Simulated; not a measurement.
# Magnetic orders of MnPt₃

MnPt₃ (space group Pm3̄m, No. 221), with a = 3.900 Å. Several collinear patterns were run to self-consistency, and a Heisenberg model was made from the exchange couplings of one of them. Level: PBEsol.

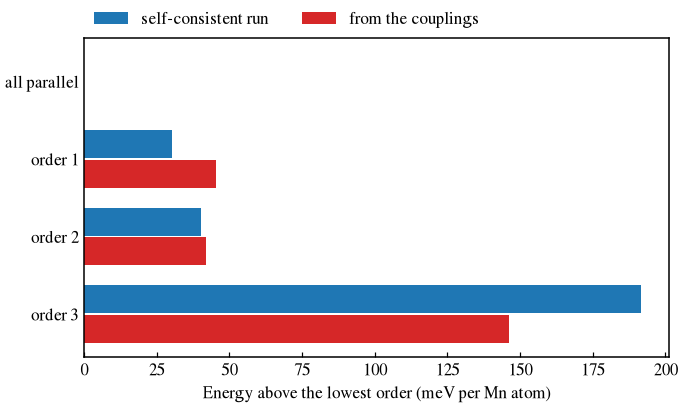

The table tells how many Mn neighbours at a given distance are antiparallel, for the strongest couplings that tell these orders apart (J in meV). Turning one neighbour from parallel to antiparallel adds 2J to the energy per atom.

| order | of 6 at 3.90 Å (J = 9.39) | of 12 at 5.52 Å (J = −2.09) | of 8 at 6.75 Å (J = 2.13) | self-consistent (meV) | from couplings (meV) |
| --- | --- | --- | --- | --- | --- |
| all parallel | 0 | 0 | 0 | 0.00 | 0.00 |
| order 1 | 4 | 8 | 0 | 30.2 | 45.4 |
| order 2 | 2 | 8 | 8 | 40.3 | 42.0 |
| order 3 | 6 | 0 | 8 | 191.7 | 146.4 |

Of the four collinear orders, the one with all moments parallel is lowest. Order 3 costs the most, 191.7 meV. Other patterns weren't tried. A model of fixed couplings doesn't carry over well here: taken from small rotations in the lowest state, they are off by up to 45.4 meV. This is the order of the calculation; it isn't set against experiment here.

What the underlying runs cost (PBEsol, spin-polarised, MnPt3, cutoff 420 eV), all on 4 threads of Arm Neoverse V1, shared host:

| run | atoms | k-mesh | wall time |
| --- | --- | --- | --- |
| SCF | 4 | 12×12×12 | 13 s |
| SCF | 8 | 6×12×12 | 11 s |
| SCF | 8 | 12×6×12 | 32 s |
| SCF | 8 | 12×12×6 | 30 s |
| SCF, exchange couplings and bands, from a saved state | 4 | 12×12×12 | 25 min |

Each time is that of one step. Some steps read the files of earlier runs, which need not all be listed here.
